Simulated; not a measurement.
# C₂H₄AlBr: one molecule under many settings

Aim: run C₂H₄AlBr under a spread of inputs, and see what each costs and gives.

Method: the settings change from run to run; program: unnamed code, Gaussian basis.

## Step 1: The relaxed structure

The geometry comes from an earlier relaxation with PBE0-D4 in a triple-zeta def2 set; it is a stationary point, not always the lowest conformer.

8 atoms, charge 0, spin multiplicity 1.

Atoms are counted from 1 here; the program's logs count them from 0.

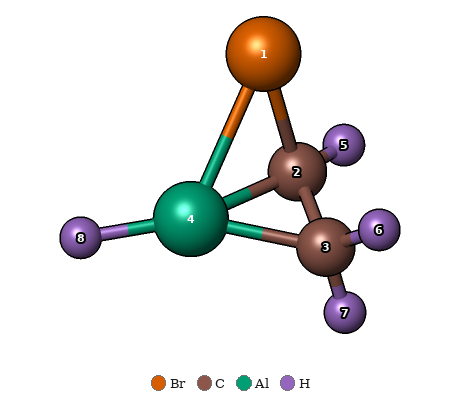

The geometry (bromine orange, carbon brown, aluminium teal, hydrogen purple); atoms are numbered from 1 in the order of the file.

## Step 2: wB97X/pcseg-2

Set apart from the defaults: the search for lower states set to off.

Contents of in.yaml:

```yaml
crystal:
  periodic: [false, false, false]
  atoms:
    - {symbol: Br, position_ang: [-2.017785, 0.639409, -0.042113]}
    - {symbol: C, position_ang: [-0.105000, 0.387131, -0.781240]}
    - {symbol: C, position_ang: [0.763255, 0.362884, 0.484964]}
    - {symbol: Al, position_ang: [-0.314005, -1.217645, 0.209421]}
    - {symbol: H, position_ang: [-0.006994, 1.109615, -1.584680]}
    - {symbol: H, position_ang: [0.675327, 1.166099, 1.216115]}
    - {symbol: H, position_ang: [1.805933, 0.229457, 0.175905]}
    - {symbol: H, position_ang: [-0.708532, -2.733951, 0.265728]}
basis:
  gaussian: {orbitals: pcseg-2}
hamiltonian: {xc: {name: wB97X}}
scf: {lower_state_search: off}
output: {forces: true}
```

Run with:

```sh
> dft run in.yaml --threads 2 --pin off --events-out ev --progress --plain --max-ram 4352MiB
```

Standard output, shortened:

```text
Functional definition: wB97X
  name "wB97X"
  cite "Chai & Head-Gordon, J. Chem. Phys. 128, 084106 (2008) doi:10.1063/1.2834918"
  cite "Becke, J. Chem. Phys. 107, 8554 (1997) doi:10.1063/1.475007"
[...]
  # The coefficients of nought are those of the uniform gas.
[...]
      + exact_x_lr(omega)
[...]
      + integral(e_c_pw_opposite_spin*poly(b97_u_opposite, 1, cos1, cos2, cos3, cos4))
[...]
1168 factors; their error is unknown
257 factors; integrals over basis functions are off by at most 2.4e-5 eV
[...]
mean field -78783.01707170 eV, -2895.2224763382 hartree, gradient 2.1e-6 eV, S^2 0.000000; 0 other end points of the search recorded, 0 dependent functions left out
[...]
reference -78783.01703283 eV, -2895.2224749098 hartree; 32, 32 occupied and 161, 161 virtual orbitals, 1168 factors
Total energy: -78783.01703283 eV, -2895.2224749098 hartree
Atom 0 at    -2.017785     0.639409    -0.042113 Å, force     0.065074    -0.001631    -0.025173 eV/Å
Atom 1 at    -0.105000     0.387131    -0.781240 Å, force    -0.229126     0.000540    -0.111946 eV/Å
Atom 2 at     0.763255     0.362884     0.484964 Å, force     0.123945    -0.141746     0.166602 eV/Å
Atom 3 at    -0.314005    -1.217645     0.209421 Å, force     0.087998     0.135412    -0.076976 eV/Å
Atom 4 at    -0.006994     1.109615    -1.584680 Å, force     0.017725    -0.086639     0.082684 eV/Å
Atom 5 at     0.675327     1.166099     1.216115 Å, force    -0.009794    -0.051359    -0.077949 eV/Å
Atom 6 at     1.805933     0.229457     0.175905 Å, force    -0.091025     0.026422     0.030932 eV/Å
Atom 7 at    -0.708532    -2.733951     0.265728 Å, force     0.035203     0.119001     0.011826 eV/Å
Dipole moment:     0.151875    -0.138008     0.002390 e Å
Checks for a lower state left out: stability, starts, cluster_reference, orbital_swaps, neighbouring_geometries, increment
```

It took 8.5 s on 2 threads of Arm Neoverse V2, shared host; peak memory 0.52 GiB.

Largest force 0.255 eV/Å, dipole 0.99 D.

## Step 3: PBE0-DH/x2c-TZVPPall

in.yaml: that of step 2 with these lines changed.

```diff
@@ -12,5 +12,3 @@
 basis:
-  gaussian: {orbitals: pcseg-2}
-hamiltonian: {xc: {name: wB97X}}
-scf: {lower_state_search: off}
-output: {forces: true}
+  gaussian: {orbitals: x2c-TZVPPall}
+hamiltonian: {xc: {name: PBE0-DH}}
```

Same command.

Standard output, shortened:

```text
Functional definition: PBE0-DH
  name "PBE0-DH"
  cite "Brémond & Adamo, J. Chem. Phys. 135, 024106 (2011) doi:10.1063/1.3604569"
  cite "Perdew, Burke & Ernzerhof, Phys. Rev. Lett. 77, 3865 (1996) doi:10.1103/PhysRevLett.77.3865"
[...]
1255 factors; integrals over basis functions are off by at most 1.3e-3 eV
[...]
mean field -79648.15213308 eV, -2927.0156034342 hartree, gradient 2.8e-6 eV, S^2 0.000000; 0 other end points of the search recorded, 0 dependent functions left out
16 core orbitals not correlated: weight in the atoms' cores, before any rotation towards them, 1.000 or more for the frozen orbitals, at most 0.000 for the correlated occupied ones
reference -79648.15215360 eV, -2927.0156041883 hartree; 16, 16 occupied and 176, 176 virtual orbitals, 1255 factors
second order -23.27733478 eV of doubles, -0.00000000 eV of singles
Total energy: -79651.06182045 eV, -2927.1225324727 hartree
Relativity: scalar
```

Wall time 7.5 s (2 threads of Arm Neoverse V2, shared host).

## Step 4: revPBE0/cc-pVTZ-DK

This run has density fitting with cc-pVTZ-jkfit, a grid of angular degree 23.

in.yaml: that of step 3 with these lines changed.

```diff
@@ -12,3 +12,4 @@
 basis:
-  gaussian: {orbitals: x2c-TZVPPall}
-hamiltonian: {xc: {name: PBE0-DH}}
+  gaussian: {orbitals: cc-pVTZ-DK, fitting: {mean_field: cc-pVTZ-jkfit}, final_grid: {core_spheres: 8, valence_spheres: 7, degree: 23}}
+hamiltonian: {xc: {name: revPBE0}}
+output: {forces: true}
```

Launched as before.

Standard output, shortened:

```text
Functional definition: revPBE0
  name "revPBE0"
  cite "Zhang & Yang, Phys. Rev. Lett. 80, 890 (1998) doi:10.1103/PhysRevLett.80.890"
  cite "Adamo & Barone, J. Chem. Phys. 110, 6158 (1999) doi:10.1063/1.478522"
  cite "Perdew, Burke & Ernzerhof, Phys. Rev. Lett. 77, 3865 (1996) doi:10.1103/PhysRevLett.77.3865"
[...]
606 factors; integrals over basis functions are off by at most 7.3e-1 eV
[...]
mean field -79662.08173302 eV, -2927.5275067900 hartree, gradient 4.8e-5 eV, S^2 0.000000; 0 other end points of the search recorded, 0 dependent functions left out
[...]
reference -79662.08177421 eV, -2927.5275083039 hartree; 32, 32 occupied and 161, 161 virtual orbitals, 606 factors
Total energy: -79662.08177421 eV, -2927.5275083039 hartree
Relativity: scalar
Atom 0 at    -2.017785     0.639409    -0.042113 Å, force    -0.150083     0.067289     0.020043 eV/Å
Atom 1 at    -0.105000     0.387131    -0.781240 Å, force     0.052757     0.088860    -0.198194 eV/Å
Atom 2 at     0.763255     0.362884     0.484964 Å, force     0.134065     0.106594     0.106463 eV/Å
Atom 3 at    -0.314005    -1.217645     0.209421 Å, force    -0.034132    -0.225372     0.055814 eV/Å
Atom 4 at    -0.006994     1.109615    -1.584680 Å, force    -0.008546     0.009596     0.001583 eV/Å
Atom 5 at     0.675327     1.166099     1.216115 Å, force     0.014761    -0.004663     0.003887 eV/Å
Atom 6 at     1.805933     0.229457     0.175905 Å, force     0.003711     0.009441     0.004951 eV/Å
Atom 7 at    -0.708532    -2.733951     0.265728 Å, force    -0.012533    -0.051745     0.005454 eV/Å
Dipole moment:     0.142870    -0.099343    -0.005391 e Å
```

Wall time 2.5 s (2 threads of Arm Neoverse V2, shared host).

Largest force 0.235 eV/Å, dipole 0.84 D.

## Step 5: r2SCAN50/def2-SVP

This run has finite nuclei.

in.yaml: that of step 4 with these lines changed.

```diff
@@ -12,4 +12,4 @@
 basis:
-  gaussian: {orbitals: cc-pVTZ-DK, fitting: {mean_field: cc-pVTZ-jkfit}, final_grid: {core_spheres: 8, valence_spheres: 7, degree: 23}}
-hamiltonian: {xc: {name: revPBE0}}
+  gaussian: {orbitals: def2-SVP, nuclear_model: gaussian}
+hamiltonian: {xc: {name: r2SCAN50}}
 output: {forces: true}
```

Launched as before.

Standard output, shortened:

```text
Functional definition: r2SCAN50
  name "r2SCAN50"
  cite "Bursch, Neugebauer, Ehlert & Grimme, J. Chem. Phys. 156, 134105 (2022) doi:10.1063/5.0086040"
  cite "Furness, Kaplan, Ning, Perdew & Sun, J. Phys. Chem. Lett. 11, 8208 (2020) doi:10.1021/acs.jpclett.0c02405"
  cite "Furness, Kaplan, Ning, Perdew & Sun, J. Phys. Chem. Lett. 11, 9248 (2020) doi:10.1021/acs.jpclett.0c03077"
  parent r2scan
[...]
965 factors; integrals over basis functions are off by at most 1.3e-3 eV
[...]
mean field -78765.14176965 eV, -2894.5655711040 hartree, gradient 3.1e-5 eV, S^2 0.000000; 0 other end points of the search recorded, 0 dependent functions left out
[...]
reference -78765.14177571 eV, -2894.5655713266 hartree; 32, 32 occupied and 66, 66 virtual orbitals, 965 factors
Total energy: -78765.14177571 eV, -2894.5655713266 hartree
Atom 0 at    -2.017785     0.639409    -0.042113 Å, force     0.029518    -0.004741    -0.001283 eV/Å
Atom 1 at    -0.105000     0.387131    -0.781240 Å, force     0.081430    -0.006090     0.247661 eV/Å
Atom 2 at     0.763255     0.362884     0.484964 Å, force    -0.165478    -0.155097    -0.155133 eV/Å
Atom 3 at    -0.314005    -1.217645     0.209421 Å, force     0.016421    -0.049941    -0.037703 eV/Å
Atom 4 at    -0.006994     1.109615    -1.584680 Å, force     0.008819    -0.005665    -0.046800 eV/Å
Atom 5 at     0.675327     1.166099     1.216115 Å, force    -0.005690     0.044163     0.003971 eV/Å
Atom 6 at     1.805933     0.229457     0.175905 Å, force    -0.009676     0.014914    -0.013129 eV/Å
Atom 7 at    -0.708532    -2.733951     0.265728 Å, force     0.044656     0.162457     0.002416 eV/Å
Dipole moment:     0.163535    -0.142779     0.001836 e Å
```

It took 4.2 s on 2 threads of Arm Neoverse V2, shared host.

Largest force 0.275 eV/Å, dipole 1.04 D.

## Step 6: PBEsol/def2-TZVP

Set apart from the defaults: D4 dispersion.

in.yaml: that of step 5 with these lines changed.

```diff
@@ -12,4 +12,4 @@
 basis:
-  gaussian: {orbitals: def2-SVP, nuclear_model: gaussian}
-hamiltonian: {xc: {name: r2SCAN50}}
+  gaussian: {orbitals: def2-TZVP}
+hamiltonian: {xc: {name: PBEsol}, dispersion: d4}
 output: {forces: true}
```

Same command.

Standard output, shortened:

```text
Functional definition: PBEsol
  name "PBEsol"
  cite "Perdew et al., Phys. Rev. Lett. 100, 136406 (2008) doi:10.1103/PhysRevLett.100.136406"
  cite "Perdew, Burke & Ernzerhof, Phys. Rev. Lett. 77, 3865 (1996) doi:10.1103/PhysRevLett.77.3865"
  parent pbesol
[...]
1171 factors; their error is unknown
[...]
mean field -78696.65860335 eV, -2892.0488611620 hartree, gradient 1.8e-5 eV, S^2 0.000000; 0 other end points of the search recorded, 0 dependent functions left out
[...]
reference -78696.65864511 eV, -2892.0488626966 hartree; 32, 32 occupied and 139, 139 virtual orbitals, 1171 factors
Total energy: -78696.71698062 eV, -2892.0510064872 hartree
Atom 0 at    -2.017785     0.639409    -0.042113 Å, force     0.000069    -0.002729    -0.011996 eV/Å
Atom 1 at    -0.105000     0.387131    -0.781240 Å, force    -0.002670    -0.128691     0.264766 eV/Å
Atom 2 at     0.763255     0.362884     0.484964 Å, force    -0.236128    -0.062496    -0.186522 eV/Å
Atom 3 at    -0.314005    -1.217645     0.209421 Å, force    -0.027779    -0.060889     0.067855 eV/Å
Atom 4 at    -0.006994     1.109615    -1.584680 Å, force     0.026018     0.246864    -0.298303 eV/Å
Atom 5 at     0.675327     1.166099     1.216115 Å, force    -0.021420     0.251503     0.258659 eV/Å
Atom 6 at     1.805933     0.229457     0.175905 Å, force     0.318294    -0.060808    -0.087871 eV/Å
Atom 7 at    -0.708532    -2.733951     0.265728 Å, force    -0.056385    -0.182754    -0.006588 eV/Å
Dipole moment:     0.131524    -0.062406    -0.009929 e Å
```

Run time: 2.8 s. Hardware: 2 threads of Arm Neoverse V2, shared host.

Largest force 0.388 eV/Å, dipole 0.70 D.

## Step 7: revPBE0/aug-pcseg-2

Options: D3(BJ) with three-body dispersion, the search for lower states set to full.

in.yaml: that of step 6 with these lines changed.

```diff
@@ -12,4 +12,4 @@
 basis:
-  gaussian: {orbitals: def2-TZVP}
-hamiltonian: {xc: {name: PBEsol}, dispersion: d4}
-output: {forces: true}
+  gaussian: {orbitals: aug-pcseg-2}
+hamiltonian: {xc: {name: revPBE0}, dispersion: d3bjatm}
+scf: {lower_state_search: full}
```

Same command.

Standard output, shortened:

```text
Functional definition: revPBE0
  name "revPBE0"
  cite "Zhang & Yang, Phys. Rev. Lett. 80, 890 (1998) doi:10.1103/PhysRevLett.80.890"
  cite "Adamo & Barone, J. Chem. Phys. 110, 6158 (1999) doi:10.1063/1.478522"
  cite "Perdew, Burke & Ernzerhof, Phys. Rev. Lett. 77, 3865 (1996) doi:10.1103/PhysRevLett.77.3865"
[...]
1456 factors; their error is unknown
[...]
mean field -78775.97306060 eV, -2894.9636137046 hartree, gradient 8.1e-5 eV, S^2 0.000000; 0 other end points of the search recorded, 0 dependent functions left out
reference -78775.97312197 eV, -2894.9636159601 hartree; 32, 32 occupied and 261, 261 virtual orbitals, 1456 factors
Total energy: -78776.37116621 eV, -2894.9782438159 hartree
```

It took 9 s on 2 threads of Arm Neoverse V2, shared host; peak memory 0.71 GiB.

## Step 8: r2SCAN50/ANO-RCC-VTZP

Set apart from the defaults: unrestricted orbitals, coordinates scaled by 1.12, relativity set to none, high accuracy.

Contents of in.yaml:

```yaml
crystal:
  periodic: [false, false, false]
  atoms:
    - {symbol: Br, position_ang: [-2.259919, 0.716138, -0.047167]}
    - {symbol: C, position_ang: [-0.117600, 0.433587, -0.874989]}
    - {symbol: C, position_ang: [0.854846, 0.406430, 0.543160]}
    - {symbol: Al, position_ang: [-0.351685, -1.363762, 0.234551]}
    - {symbol: H, position_ang: [-0.007833, 1.242769, -1.774841]}
    - {symbol: H, position_ang: [0.756366, 1.306031, 1.362048]}
    - {symbol: H, position_ang: [2.022645, 0.256992, 0.197014]}
    - {symbol: H, position_ang: [-0.793556, -3.062025, 0.297615]}
basis:
  gaussian: {orbitals: ANO-RCC-VTZP}
magnetization: {spin_polarized: true, initial_magnetization: 0}
hamiltonian: {xc: {name: r2SCAN50}, pseudopotentials: {relativity: none}}
accuracy: high
output: {forces: true}
```

Same command.

Standard output, shortened:

```text
Functional definition: r2SCAN50
  name "r2SCAN50"
  cite "Bursch, Neugebauer, Ehlert & Grimme, J. Chem. Phys. 156, 134105 (2022) doi:10.1063/5.0086040"
  cite "Furness, Kaplan, Ning, Perdew & Sun, J. Phys. Chem. Lett. 11, 8208 (2020) doi:10.1021/acs.jpclett.0c02405"
  cite "Furness, Kaplan, Ning, Perdew & Sun, J. Phys. Chem. Lett. 11, 9248 (2020) doi:10.1021/acs.jpclett.0c03077"
  parent r2scan
[...]
3611 factors; integrals over basis functions are off by at most 4.6e-9 eV
[...]
mean field -78179.45221227 eV, -2873.0418768648 hartree, gradient 1.9e-8 eV, S^2 0.000000; 1 other end points of the search recorded, 0 dependent functions left out
[...]
reference -78179.45221682 eV, -2873.0418770320 hartree; 32, 32 occupied and 161, 161 virtual orbitals, 3611 factors
WARN: the results are in doubt because the basis set is contracted for relativity, which is off
Total energy: -78179.45221682 eV, -2873.0418770320 hartree
Atom 0 at    -2.259919     0.716138    -0.047167 Å, force     2.181428    -0.779150    -0.288861 eV/Å
Atom 1 at    -0.117600     0.433587    -0.874989 Å, force     0.872150     0.044010     1.078834 eV/Å
Atom 2 at     0.854846     0.406430     0.543160 Å, force    -0.329328     0.287686    -1.023603 eV/Å
Atom 3 at    -0.351685    -1.363762     0.234551 Å, force     0.349276     2.539225    -0.794142 eV/Å
Atom 4 at    -0.007833     1.242769    -1.774841 Å, force    -0.513348    -2.070228     2.729680 eV/Å
Atom 5 at     0.756366     1.306031     1.362048 Å, force     0.212631    -2.570323    -2.405113 eV/Å
Atom 6 at     2.022645     0.256992     0.197014 Å, force    -3.303509     0.475053     0.785891 eV/Å
Atom 7 at    -0.793556    -3.062025     0.297615 Å, force     0.530700     2.073727    -0.082686 eV/Å
Dipole moment:     0.386211    -0.342735     0.000791 e Å
In doubt: the basis set is contracted for relativity, which is off
```

Run time: 5.1 min. Hardware: 2 threads of Arm Neoverse V2, shared host; peak memory 1.7 GiB.

Largest force 3.527 eV/Å, dipole 2.48 D, ⟨S²⟩ 0.000. The log holds a warning on this run.

## Step 9: B97/6-31G*

Contents of in.yaml:

```yaml
crystal:
  periodic: [false, false, false]
  atoms:
    - {symbol: Br, position_ang: [-2.017785, 0.639409, -0.042113]}
    - {symbol: C, position_ang: [-0.105000, 0.387131, -0.781240]}
    - {symbol: C, position_ang: [0.763255, 0.362884, 0.484964]}
    - {symbol: Al, position_ang: [-0.314005, -1.217645, 0.209421]}
    - {symbol: H, position_ang: [-0.006994, 1.109615, -1.584680]}
    - {symbol: H, position_ang: [0.675327, 1.166099, 1.216115]}
    - {symbol: H, position_ang: [1.805933, 0.229457, 0.175905]}
    - {symbol: H, position_ang: [-0.708532, -2.733951, 0.265728]}
basis:
  gaussian: {orbitals: "6-31G*"}
hamiltonian: {xc: {name: B97}}
output: {forces: true}
```

The command is unchanged.

Standard output, shortened:

```text
Functional definition: B97
  name "B97"
  cite "Becke, J. Chem. Phys. 107, 8554 (1997) doi:10.1063/1.475007"
[...]
      + integral(e_c_pw_opposite_spin*poly(b97_u_opposite, cos0, cos1, cos2))
912 factors; integrals over basis functions are off by at most 5.8e-4 eV
[...]
mean field -78767.10593172 eV, -2894.6377527287 hartree, gradient 3.3e-5 eV, S^2 0.000000; 0 other end points of the search recorded, 0 dependent functions left out
[...]
reference -78767.10595708 eV, -2894.6377536607 hartree; 32, 32 occupied and 60, 60 virtual orbitals, 912 factors
Total energy: -78767.10595708 eV, -2894.6377536607 hartree
Atom 0 at    -2.017785     0.639409    -0.042113 Å, force    -0.545288     0.175795     0.118627 eV/Å
Atom 1 at    -0.105000     0.387131    -0.781240 Å, force     0.167437     0.050576    -0.409474 eV/Å
Atom 2 at     0.763255     0.362884     0.484964 Å, force     0.231437     0.120928     0.243565 eV/Å
Atom 3 at    -0.314005    -1.217645     0.209421 Å, force    -0.035068    -0.513780     0.122786 eV/Å
Atom 4 at    -0.006994     1.109615    -1.584680 Å, force     0.046271     0.125294    -0.153620 eV/Å
Atom 5 at     0.675327     1.166099     1.216115 Å, force     0.015318     0.140730     0.133832 eV/Å
Atom 6 at     1.805933     0.229457     0.175905 Å, force     0.167222     0.008560    -0.048805 eV/Å
Atom 7 at    -0.708532    -2.733951     0.265728 Å, force    -0.047330    -0.108104    -0.006911 eV/Å
Dipole moment:     0.177851    -0.065962    -0.017017 e Å
```

Wall time 4.8 s (2 threads of Arm Neoverse V2, shared host).

Largest force 0.585 eV/Å, dipole 0.91 D.

## Step 10: wB97M-V/cc-pVDZ

This run has charge -1, multiplicity 2, density fitting with cc-pVTZ-jkfit.

in.yaml: that of step 9 with these lines changed.

```diff
@@ -12,4 +12,5 @@
 basis:
-  gaussian: {orbitals: "6-31G*"}
-hamiltonian: {xc: {name: B97}}
-output: {forces: true}
+  gaussian: {orbitals: cc-pVDZ, fitting: {mean_field: cc-pVTZ-jkfit}}
+total_charge: -1
+magnetization: {spin_polarized: true, initial_magnetization: 1}
+hamiltonian: {xc: {name: wB97M-V}}
```

The command is unchanged.

Standard output, shortened:

```text
Functional definition: wB97M-V
  name "wB97M-V"
  cite "Mardirossian & Head-Gordon, J. Chem. Phys. 144, 214110 (2016) doi:10.1063/1.4952647"
  cite "Becke, J. Chem. Phys. 107, 8554 (1997) doi:10.1063/1.475007"
  cite "Vydrov & Van Voorhis, J. Chem. Phys. 133, 244103 (2010) doi:10.1063/1.3521275"
  # Of w^i u^j: cxij and so on, Table III.
[...]
  gx(w, u) = 1 - cx + cx01*u + cx10*w
  gss(w, u) = css00 + css04*u^4 + css10*w + css20*w^2 + css43*w^4*u^3
  gos(w, u) = cos00 + cos10*w + (cos20 + cos21*u)*w^2 + (cos60 + cos61*u)*w^6
[...]
      + integral(e_c_pw_mod_opposite_spin*gos(b97_w_opposite, b97_u_opposite)) + vv10(b, c)
606 factors; integrals over basis functions are off by at most 3.8e-2 eV
606 factors; integrals over basis functions are off by at most 5.7e-7 eV
[...]
mean field -78773.07831487 eV, -2894.8572337614 hartree, gradient 3.9e-6 eV, S^2 0.753899; 6 other end points of the search recorded, 0 dependent functions left out
reference -78773.07835985 eV, -2894.8572354142 hartree; 33, 32 occupied and 60, 61 virtual orbitals, 606 factors
Total energy: -78773.07835985 eV, -2894.8572354142 hartree
```

It took 32 s on 2 threads of Arm Neoverse V2, shared host; peak memory 0.53 GiB.

⟨S²⟩ 0.754.

## Step 11: All runs side by side

```tsv
level	charge	multiplicity	geometry	functions	energy (eV)	time
wB97X/pcseg-2	0	1	relaxed	193	-78783.017	8.5 s
PBE0-DH/x2c-TZVPPall	0	1	relaxed	208	-79651.062	7.5 s
revPBE0/cc-pVTZ-DK	0	1	relaxed	193	-79662.082	2.5 s
r2SCAN50/def2-SVP	0	1	relaxed	98	-78765.142	4.2 s
PBEsol/def2-TZVP	0	1	relaxed	171	-78696.717	2.8 s
revPBE0/aug-pcseg-2	0	1	relaxed	293	-78776.371	9 s
r2SCAN50/ANO-RCC-VTZP	0	1	scaled	193	-78179.452	5.1 min
B97/6-31G*	0	1	relaxed	92	-78767.106	4.8 s
wB97M-V/cc-pVDZ	-1	2	relaxed	93	-78773.078	32 s
```

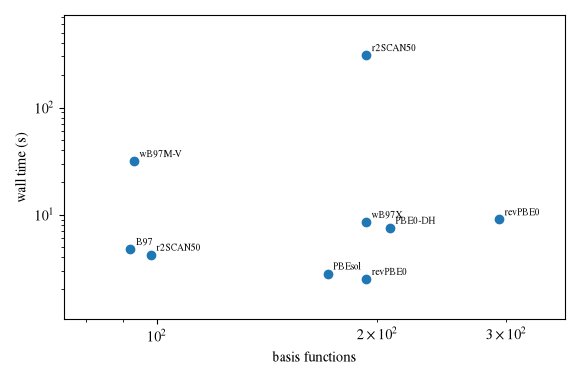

Wall time against the number of basis functions (shared host).

## Step 12: What came out

```
                                         quantity                           value
                                             runs                               9
                                         quickest       revPBE0/cc-pVTZ-DK, 2.5 s
                                          slowest  r2SCAN50/ANO-RCC-VTZP, 5.1 min
spread of total energies, same state and geometry                        965.4 eV
                  dipole, same state and geometry                  0.70 to 1.04 D
```

r2SCAN50/ANO-RCC-VTZP took 123 times as long as revPBE0/cc-pVTZ-DK. The jobs differ in tasks and options as well as level. The totals spread over 965 eV; they can't be compared across methods or bases. Some of these runs are scalar-relativistic and others not, which shifts the totals of all-electron atoms past neon by eV; core potentials, where a basis has them, take the core out of the total altogether. At the PBE0-D4/def2-TZVP geometry and in the same state, runs without warnings or point charges leave forces up to 0.59 eV/Å (B97/6-31G*), against 3.5 eV/Å where the atoms were moved. At that geometry and state the dipole changes by 49 % between the lowest and highest value.
